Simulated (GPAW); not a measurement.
# Cu₃N: electron bands

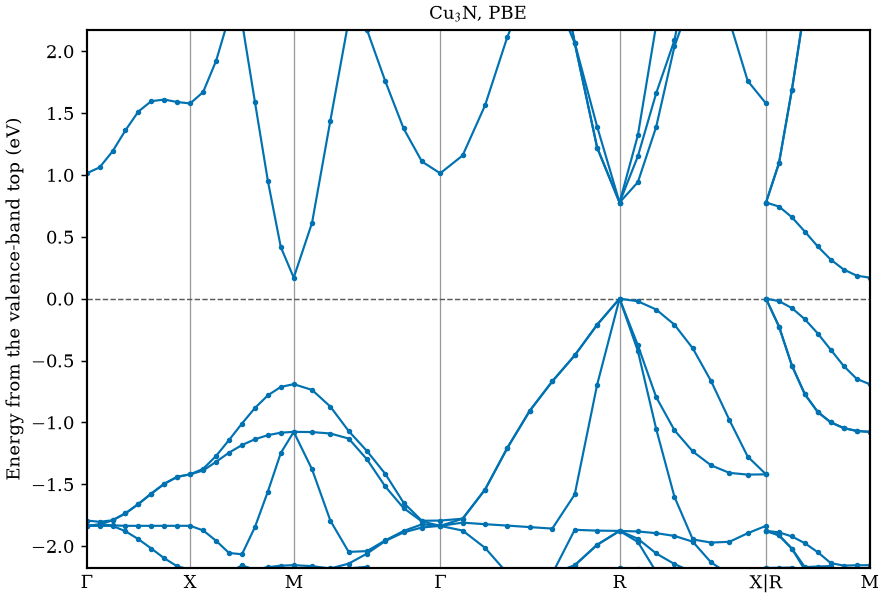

Cu₃N, cubic, space group Pm3̄m (No. 221), with a = 3.807 Å. The bands below were calculated in GPAW with the PBE functional (a plane-wave cutoff of 600 eV). Dots are the computed points. Zero is the top of the valence band.

Along this path the valence-band top lies at R and the conduction-band bottom at M. The gap between them is 0.17 eV and indirect; the smallest vertical gap is 0.70 eV, between R and M (about 50 % of the way from R). PBE as a rule gives too small a gap, so the measured one is probably larger.

| point | highest filled (eV) | lowest empty (eV) | difference (eV) |
| --- | --- | --- | --- |
| Γ | −1.79 | 1.01 | 2.81 |
| X | −1.42 | 1.58 | 3.00 |
| M | −0.69 | 0.17 | 0.86 |
| R | 0.00 | 0.78 | 0.78 |

Wall times in the study that this comes from, which may hold more runs than are used here (GPAW, PBE, Cu3N, 4 atoms, cutoff 600 eV), all on 4 MPI ranks of Intel Xeon Platinum 8559C (Emerald Rapids), shared host:

| run | k-mesh | wall time |
| --- | --- | --- |
| SCF | 6×6×6 | 7.7 s |
| bands | – | 9 s |

Each time is that of one step. Some steps read the files of earlier runs, which need not all be listed here.
